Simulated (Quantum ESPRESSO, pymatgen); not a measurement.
# Which functional gets the lattice constants of BaZrO₃ right?

BaZrO₃ (space group Pm3̄m, No. 221), a = 4.191 Å, as measured (Journal of Solid State Chemistry 175, 170 (2003)). The cell and the atoms were relaxed at zero pressure with seven functionals in Quantum ESPRESSO.

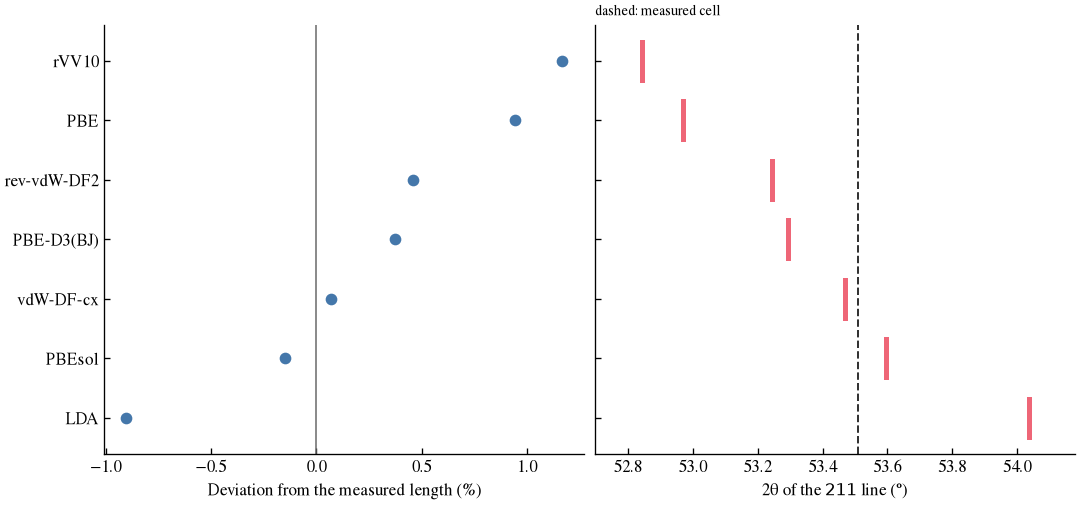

vdW-DF-cx comes closest to the measured volume (+0.2 %); LDA gives the smallest cell (−2.7 %) and rVV10 the largest (+3.5 %). LDA, PBEsol and PBE follow in their usual order: LDA binds most strongly, PBE least. The dispersion correction in PBE-D3(BJ) makes the cell's volume 1.7 % smaller than with PBE alone. In a powder pattern that matters: with Cu Kα₁ radiation (1.5406 Å) the (211) line stands at 53.51° for the measured cell and between 52.84° and 54.04° for the computed ones, a smaller cell giving the larger angle. The computed cells leave out thermal expansion and zero-point motion, which usually make a real cell slightly larger; the temperature of the measurement isn't recorded.

| functional | a (Å) | volume (%) |
| --- | --- | --- |
| measured | 4.191 |  |
| LDA | 4.154 | −2.7 |
| PBEsol | 4.185 | −0.4 |
| vdW-DF-cx | 4.194 | +0.2 |
| PBE-D3(BJ) | 4.207 | +1.1 |
| rev-vdW-DF2 | 4.211 | +1.4 |
| PBE | 4.231 | +2.9 |
| rVV10 | 4.240 | +3.5 |

What the underlying runs cost (BaZrO3), on shared hosts:

| program | run | level | atoms | k-mesh | cutoff | hardware | wall time |
| --- | --- | --- | --- | --- | --- | --- | --- |
| pymatgen | X-ray powder pattern | – | – | – | – | 8 threads of AMD EPYC 7R13 (Zen 3) | 3.1 s |
| Quantum ESPRESSO's pw.x | cell relaxation | PBE | 5 | 6×6×6 | 544.2 eV | 8 MPI ranks of AMD EPYC 7R13 (Zen 3) | 29 s |
| Quantum ESPRESSO's pw.x | cell relaxation | PBEsol | 5 | 6×6×6 | 544.2 eV | 8 MPI ranks of AMD EPYC 7R13 (Zen 3) | 24 s |
| Quantum ESPRESSO's pw.x | cell relaxation | LDA | 5 | 6×6×6 | 544.2 eV | 8 MPI ranks of AMD EPYC 7R13 (Zen 3) | 24 s |
| Quantum ESPRESSO's pw.x | cell relaxation | PBE-D3(BJ) | 5 | 6×6×6 | 544.2 eV | 8 MPI ranks of AMD EPYC 7R13 (Zen 3) | 29 s |
| Quantum ESPRESSO's pw.x | cell relaxation | vdW-DF-cx | 5 | 6×6×6 | 544.2 eV | 8 MPI ranks of AMD EPYC 7R13 (Zen 3) | 53 s |
| Quantum ESPRESSO's pw.x | cell relaxation | rVV10 | 5 | 6×6×6 | 544.2 eV | 8 MPI ranks of AMD EPYC 7R13 (Zen 3) | 52 s |
| Quantum ESPRESSO's pw.x | cell relaxation | rev-vdW-DF2 | 5 | 6×6×6 | 544.2 eV | 8 MPI ranks of AMD EPYC 7R13 (Zen 3) | 57 s |

[This study's Quantum ESPRESSO runs used version 7.5.]
